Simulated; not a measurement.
**SiC (P6_3mc):Ge_Si, thermodynamic levels from a 108-atom cell**

Aim: at which Fermi levels does Ge_Si in SiC (P6_3mc) change its charge? The model is a cell of 108 host atoms with 1 Si taken out and 1 Ge put in.

Program: an electronic-structure code. Level of theory: place-levels on r2SCAN runs: charge-transition levels and formation energies with image-charge correction and potential alignment at the atomic sites; PAW set soft_1. Results are calculated unless marked as measured.

**Measured values to reproduce.**

“Charge spill-out and work function of few-layer graphene on SiC(0001)” (2018, arxiv:1806.04908) quotes from earlier work for SiC, 6H (bulk crystal, literature): band gap (indirect gap, experimental literature value) 3.03 eV [Literature value cited in passing in the theory part; temperature and measurement method …].

This is a report of a sequence of runs, with most program output left out.

### Step 1. The structure

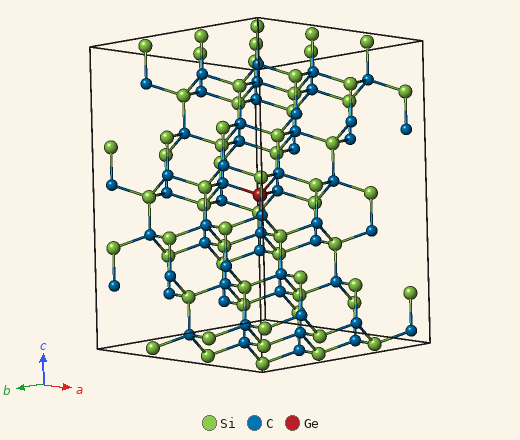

The starting structure, seen from a free direction (silicon green, carbon blue, germanium red). Some periodic images of atoms are drawn too.

The cell holds 108 atoms: 53 Si, 54 C and 1 Ge. Its edges and angles: a = 9.236 Å, b = 9.236 Å, c = 15.108 Å, α = 90.0°, β = 90.0°, γ = 120.0°. It derives from SiC (space group P6_3mc). Nearest the centre at fractional (0.667, 0.667, 0.500): Ge101 at 0.00 Å, C71 at 1.89 Å, C107 at 1.89 Å, C59 at 1.89 Å, C104 at 1.89 Å, Si77 at 3.08 Å, Si53 at 3.08 Å, Si5 at 3.08 Å.

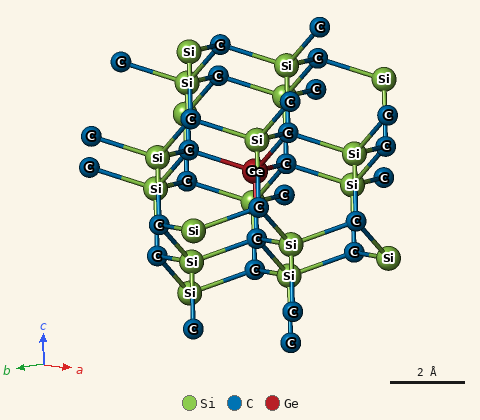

The atoms within 5 Å of the centre.

Screening for the image-charge correction: ε∞ = (7.09, 7.09, 7.35), ε0 = (10.43, 10.43, 10.95), computed on the host (DFPT, PBEsol, on the r2SCAN cell), and a cell off the functional's own equilibrium shifts the ionic part.

The cell's shortest repeat is 9.2 Å.

### Step 2. The runs of each charge state

Levels follow from differences of total energies between charge states, each relaxed by itself.

Each atom starts 0.05 Å or so off its site in a random direction: a symmetric start keeps its symmetry, and would miss off-centre moves and Jahn–Teller distortions. Forces are taken at one point at (¼, ¼, ¼). The cell holds 1 electron more than the neutral one, with a uniform background that keeps it neutral on the whole. The electron count is odd, so at least one spin is unpaired; this run locks the moment at 1 μB.

The sampling was tested on the host first: at the k-points planned (1x1x1 shifted 0.25 0.25 0.25) its energy lies -0.041 eV an atom from the dense-mesh value, a large miss, so this sampling is coarse for the host.

One of the inputs; charge, spin and start change from state to state.

qm1_M1.relax/input.yaml reads:

```yaml
crystal:
  lattice:
    - [9.23599493, 0.0, 0.0]
    - [-4.61799746, 7.99860624, 0.0]
    - [0.0, 0.0, 15.1078644]
  atoms:
    - { symbol: Si, position: [0.11111111, 0.22222222, 0.8329854] }
    - { symbol: Si, position: [0.22222222, 0.11111111, 0.3329854] }
[... 2 atom lines left out ...]
    - { symbol: Si, position: [0.0, 0.0, 0.49972248] }
[... 17 atom lines left out ...]
    - { symbol: C, position: [0.22222222, 0.44444444, 0.54152848] }
[... 5 atom lines left out ...]
    - { symbol: Si, position: [0.0, 0.66666667, 0.49972248] }
[... 20 atom lines left out ...]
    - { symbol: Si, position: [0.55555556, 0.44444444, 0.3329854] }
    - { symbol: Si, position: [0.55555556, 0.44444444, 0.66650102] }
[... 1 atom line left out ...]
    - { symbol: Si, position: [0.33333333, 0.33333333, 0.49972248] }
[... 5 atom lines left out ...]
    - { symbol: C, position: [0.55555556, 0.44444444, 0.54152848] }
[... 2 atom lines left out ...]
    - { symbol: Si, position: [0.55555556, 0.77777778, 0.3329854] }
    - { symbol: Si, position: [0.55555556, 0.77777778, 0.66650102] }
[... 1 atom line left out ...]
    - { symbol: Si, position: [0.33333333, 0.66666667, 0.49972248] }
[... 5 atom lines left out ...]
    - { symbol: C, position: [0.55555556, 0.77777778, 0.54152848] }
[... 5 atom lines left out ...]
    - { symbol: Si, position: [0.66666667, 0.0, 0.49972248] }
[... 5 atom lines left out ...]
    - { symbol: C, position: [0.88888889, 0.11111111, 0.54152848] }
[... 5 atom lines left out ...]
    - { symbol: Si, position: [0.66666667, 0.33333333, 0.49972248] }
[... 5 atom lines left out ...]
    - { symbol: C, position: [0.88888889, 0.44444444, 0.54152848] }
[... 2 atom lines left out ...]
    - { symbol: Si, position: [0.88888889, 0.77777778, 0.3329854] }
    - { symbol: Si, position: [0.88888889, 0.77777778, 0.66650102] }
[... 1 atom line left out ...]
    - { symbol: Ge, position: [0.66666667, 0.66666667, 0.49972248] }
[... 2 atom lines left out ...]
    - { symbol: C, position: [0.66666667, 0.66666667, 0.37436694] }
[... 2 atom lines left out ...]
    - { symbol: C, position: [0.88888889, 0.77777778, 0.54152848] }
    - { symbol: C, position: [0.77777778, 0.88888889, 0.04152848] }
  host:
    repeats: [3, 3, 1]
    atoms:
      - { symbol: Si, position: [0.33333333, 0.66666667, 0.8329854] }
      - { symbol: Si, position: [0.66666667, 0.33333333, 0.3329854] }
      # ... 10 more atoms of the perfect host
total_charge: -1
basis:
  ecutwfc: 500
  xc_grid: 2
hamiltonian:
  xc: r2scan
  pseudopotentials: { kind: paw, paw: { folder: soft_1 } }
kpoints:
  mp_grid: { grid: [1, 1, 1], shift: [0.25, 0.25, 0.25] }
magnetization:
  spin_polarized: true
  initial_magnetization: 1
  spin_locking: { lock_magnetization: hard }
scf:
  occupations: { method: fixed }
  max_iter: 60
output:
  forces: true
  charged_corrections:
    epsilon: [7.09, 7.09, 7.35]
    static_epsilon: [10.43, 10.43, 10.95]
    defect_position: [0.666667, 0.666667, 0.499722]
relax:
  f_tol: 0.02
  max_steps: 80
  random_displacement: { amplitude: 0.05, seed: 9774 }
checkpoint:
  write: "../qm1_M1.relax.run"
  compress: false
  write_wavefunctions: true
  write_every: 100000
```

Launch:

```console
$ dft run input.yaml --threads 4 --pin off --max-ram 15073MiB --backend cpu --events-out ev --progress --plain --runs-dir out
```

The relaxed structure is kept and the sampling changed to a 2×2×2 shifted mesh.

The run of this state that the levels use, under r2SCAN:

qm1_M1.point/input.yaml reads:

```yaml
crystal:
  checkpoint: "../qm1_M1.relax.run"
  host: checkpoint
total_charge: -1
basis:
  ecutwfc: 500
  xc_grid: 2
hamiltonian:
  xc: r2scan
  pseudopotentials: { kind: paw, paw: { folder: soft_1 } }
kpoints:
  mp_grid: { grid: [2, 2, 2], shift: [0.5, 0.5, 0.5] }
magnetization:
  spin_polarized: true
  initial_magnetization: 1
  spin_locking: { lock_magnetization: hard }
scf:
  occupations: { method: fermi_dirac, width: 0.01 }
  max_iter: 60
output:
  forces: true
  eigenvalues: true
  charged_corrections:
    epsilon: [7.09, 7.09, 7.35]
    static_epsilon: [10.43, 10.43, 10.95]
    defect_position: [0.666667, 0.666667, 0.499722]
  eigenstates: { localisation: true }
  populations: true
  efg: {}
  band_densities: [{ bands: [v1, v1] }, { bands: [c1, c1] }]
  write_density: true
  write_potential: true
  volumetric_format: npy
checkpoint:
  read: "../qm1_M1.relax.run"
  write: "../qm1_M1.point.run"
  compress: false
  write_wavefunctions: false
  write_every: 100000
```

Relaxations under r2SCAN at one point at (¼, ¼, ¼); times on 4 threads of Arm Neoverse V1, shared host:

```csv
charge,moment (μB),occupations,outcome,steps,largest displacement against the far atoms (Å),time
−1,1,fixed,converged,5,0.07,7.2 min
0,0,fixed,converged,6,0.07,3.2 min
+1,1,fixed,converged,6,0.08,7.5 min
```

Single points under r2SCAN at a 2×2×2 shifted mesh; times on 4 threads of Arm Neoverse V1, shared host:

```csv
charge,moment (μB),occupations,outcome,time
−1,1,fermi-dirac,converged,10 min
0,0,fermi-dirac,converged,3.9 min
+1,1,fermi-dirac,converged,8.3 min
```

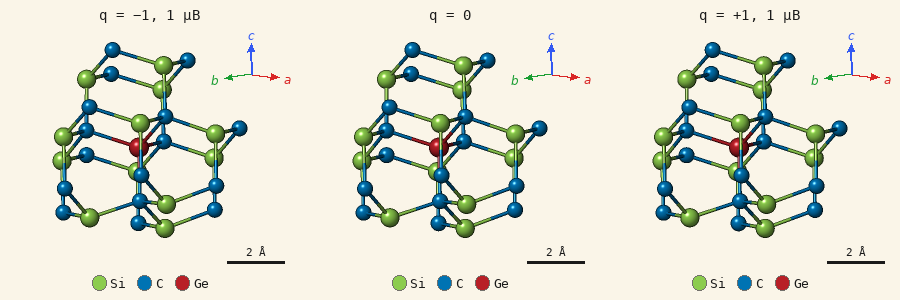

The structures near the centre after relaxation with r2SCAN, by charge.

Distances (Å) from Ge101 to the nearest atoms after relaxation with r2SCAN:

```csv
charge,moment (μB),1.,2.,3.,4.,5.,6.
−1,1,C 1.95,C 1.96,C 1.96,C 1.96,Si 3.09,Si 3.09
0,0,C 1.95,C 1.95,C 1.95,C 1.96,Si 3.09,Si 3.09
+1,1,C 1.95,C 1.95,C 1.95,C 1.96,Si 3.09,Si 3.09
```

### Step 3. Placing the levels, r2SCAN

A charged cell interacts with its images and the background, and its potential has another zero than the host's. place-levels removes the first by a point-charge model, screened by the static dielectric constant since the ions have relaxed around the charge, and the second by comparing potentials at atoms far from the defect.

The host is a run of the defect-free crystal in the same cutoffs, grids and k-points, so that basis and sampling errors cancel in part in the differences. The host is run in a cell of 12 atoms on a matching mesh. Its band edges are searched through the zone by a band path, so the gap is smaller than, or equal to, that on the mesh. Chemical potentials are energies per atom of Si (diamond) and Ge (diamond), run with the same functional and cutoff.

levels.point.yaml reads:

```yaml
host:
  run: host.point.run
states: [qm1_M1.point.run, q0.point.run, qp1_M1.point.run]
geometry_from:
  qm1_M1.point.run: qm1_M1.relax.run
  q0.point.run: q0.relax.run
  qp1_M1.point.run: qp1_M1.relax.run
  host.point.run: host.relax.run
chemical_potentials:
  Si:
    energy: -639.06578
    dataset: <sha256 of the dataset>
  Ge:
    energy: -4302.915218
    dataset: "<sha256 of the dataset>"
epsilon: [7.09, 7.09, 7.35]
static_epsilon: [10.43, 10.43, 10.95]
vertical:
  - { from: qm1_M1.point.run, to: qm1_M1.point_neutral.run }
  - { from: qp1_M1.point.run, to: qp1_M1.point_neutral.run }
```

Launch:

```console
$ dft place-levels levels.point.yaml -- --threads 4 --pin off --max-ram 15073MiB
```

Elapsed: 0.47 s, on 4 threads of Arm Neoverse V1, shared host.

Levels between the charges placed, in eV above the valence top:

```csv
,gap (eV),(+1/0),(0/−1)
r2SCAN,2.37,0.00,2.40
```

Corrections by state:

```csv
charge,moment (μB),image terms and alignment (eV),band filling (eV),ε used,"over the lowest of its charge, as the program ranks them, band filling apart (eV)"
+1,1.0,0.138,-0.233,"principal values (10.43, 10.43, 10.95)",0.000
0,0.0,0.000,-,-,0.000
−1,1.0,0.030,-0.383,"principal values (10.43, 10.43, 10.95)",0.000
```

The charged structures listed were also run neutral, and place-levels reads from each pair, by the potential or the spins, how wide the charge is by which they differ; that can be the carrier of either run.

```csv
charge,rms radius (Å),spread where it is widest against the cell (Å),wide from (Å),reading
+1,8.0,3.67,1.39,wide
−1,8.1,3.86,1.39,wide
```

The neutral runs of these pairs need not share the spin of the lowest neutral state, and very wide values only mean spread over the cell.

From the program's caveats on the states, each cut to its opening words:

- charge +1 (1 μB): it parts from the run at its places by a charge that spreads by about 3.7 Å along one vector (1.4 Å or more is wide), by its potential at epsilon [7.09, 7.09, [...]
- charge +1 (1 μB): a band-filling correction moves a carrier to the host's band edge, which changes its energy by -0.233 eV
- charge +1 (1 μB): its alignment with the host at atomic sites is doubtful: the mean over the far sites moves by +0.0891 eV from their farther parts to their nearer, more than [...]
- charge +1 (1 μB): its moments are held at its close (magnetization.spin_locking), by a field of 0.059 eV a Bohr magneton, and its energy and levels are of the state that this [...]
- charge +1 (1 μB), −1 (1 μB): flagged: stability check not made
- charge −1 (1 μB): it parts from the run at its places by a charge that spreads by about 3.9 Å along one vector (1.4 Å or more is wide), by its potential at epsilon [7.09, 7.09, [...]
- charge −1 (1 μB): a band-filling correction moves a carrier to the host's band edge, which changes its energy by -0.383 eV
- charge −1 (1 μB): its alignment with the host at atomic sites is doubtful: the mean over the far sites moves by -0.0856 eV from their farther parts to their nearer, more than [...]
- charge −1 (1 μB): the host's ions (past the first shell or, of a walk that freed a part, those that it held) aren't shown at rest: they stand up to 0.025 Å off their sites, 0.62 [...]
- charge −1 (1 μB): its sublattices stand up to 0.0112 Å off the host's, which by the two runs' forces adds about +0.02 eV to its energy against the host's, and moves the band [...]
- charge −1 (1 μB): its moments are held at its close (magnetization.spin_locking), by a field of 0.045 eV a Bohr magneton, and its energy and levels are of the state that this [...]

The host's formation energy from the elements is -0.356 eV per atom; it sets how far the chemical potentials can move.

Formation energies (eV), C-rich (Δμ(C) = 0.00 eV, Δμ(Si) = -0.71 eV, Δμ(Ge) = 0.00 eV):

```csv
charge,Fermi level at the valence top,at the conduction bottom
+1,0.68,3.05
0,0.68,0.68
−1,3.08,0.71
```

Formation energies (eV), Si-rich (Δμ(Si) = 0.00 eV, Δμ(C) = -0.71 eV, Δμ(Ge) = 0.00 eV):

```csv
charge,Fermi level at the valence top,at the conduction bottom
+1,1.39,3.76
0,1.39,1.39
−1,3.79,1.43
```

The charge transition levels (eV, zero at the valence-band top of the host):

```csv
,conduction bottom,valence top
Ge_Si,2.37,0.00
```

```csv
,level,energy (eV)
Ge_Si,(+1/0),0.00
Ge_Si,(0/−1),2.40
```

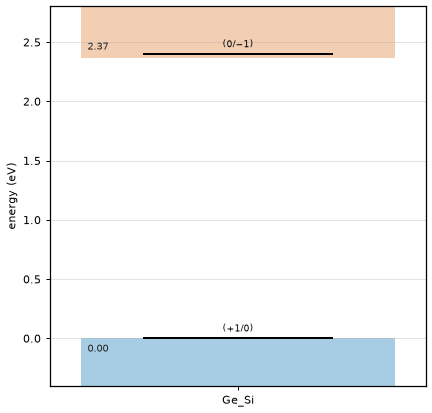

Charge transition levels. Shaded: valence and conduction bands.

### Step 4. Effect of the sampling

The relaxations' own energies give the levels at their sampling, for comparison.

levels.relax_mesh.yaml reads:

```yaml
host:
  run: host.relax.run
states: [qm1_M1.relax.run, q0.relax.run, qp1_M1.relax.run]
chemical_potentials:
  Si:
    energy: -639.06578
    dataset: <sha256 of the dataset>
  Ge:
    energy: -4302.915218
    dataset: "<sha256 of the dataset>"
```

Launch:

```console
$ dft place-levels levels.relax_mesh.yaml -- --threads 4 --pin off --max-ram 15073MiB
```

Elapsed: 0.15 s, on 4 threads.

Levels between neighbouring charges, in eV above the valence top:

```csv
,gap (eV),(+1/0),(0/−1)
"one point at (¼, ¼, ¼)",2.38,-0.02,2.42
a 2×2×2 shifted mesh,2.37,0.00,2.40
```

Going from one point at (¼, ¼, ¼) to a 2×2×2 shifted mesh moves formation energies against the elements by up to 0.01 eV; band-filling terms, which differ between samplings, are in these energies.

### Step 5. Outcome

```json
{"gap of the host": "2.37 eV (r2SCAN)", "level (plus 1/0)": "0.00 eV above the valence top (-0.23 eV above the valence top without the band-filling term)", "level (0/minus 1)": "2.40 eV above the valence top, past the conduction bottom (2.78 eV above the valence top without the band-filling term)", "lowest of the charges placed, just above the valence top (0.02 eV)": "0", "lowest of the charges placed, just below the conduction bottom (0.02 eV)": "0", "lowest formation energy at mid-gap of the charges run, C-rich": "0.68 eV", "lowest formation energy at mid-gap of the charges run, Si-rich": "1.39 eV"}
```

Of the charges placed (−1, 0 and +1), 0 is the lowest from 0.02 eV above the valence top to 0.02 eV below the conduction bottom, a gap of 2.37 eV. States placed: +1 at 1 μB; 0 at 0 μB; −1 at 1 μB. Other spin states or structures, where not listed, weren't placed. The program finds carriers beyond a band edge of the host and adds a band-filling term at charge −1 (-0.38 eV) and +1 (-0.23 eV); steps to such a charge show no bound level, and a defect level inside a band would be read the same way. Ge is taken at its element; compounds, which aren't counted here, bound the chemical potentials and would shift these formation energies. Going from one point at (¼, ¼, ¼) to a 2×2×2 shifted mesh moves formation energies against the elements by up to 0.01 eV; band-filling terms, which differ between samplings, are in these energies. The program doubts the alignment of potentials for at least one state, a sign that the cell is small. Keep in mind: r2SCAN makes the gap too small and tends to spread out bound carriers; force components of up to 0.20 eV/Å remain in a run at the final settings.

Calculation against experiment:

```
                             quantity  measured           r2SCAN
band gap (least gap of the host) (eV)      3.03  2.37 (-0.66 eV)
```

Measured values from arxiv:1806.04908 (2018).

How well it matches: The band gap is off by -0.66 eV: a clear miss. Local and semilocal functionals usually give gaps below the measured ones. Zero-point and thermal motion shift the measured gap.

[Logs are printed without paths, hosts, clocks, repeated set-up lines and the standing remarks that a program may print on its own settings, such as how far it seeks lower states.]

[Hosts, paths, dates, database ids (printed as entryN), source tags and the programs' standing remarks are cut or masked in the printed files.]

[Where a table of states has a column of steps, it counts the stored structures, which are thinned; the runs took as many ionic steps or more.]

[A defect's name tells the site on which it was built; relaxed atoms can leave that site.]

[For some hosts the program warned that the k-mesh of the response run may be too coarse for force constants and the static dielectric constant; such warnings are not shown here.]
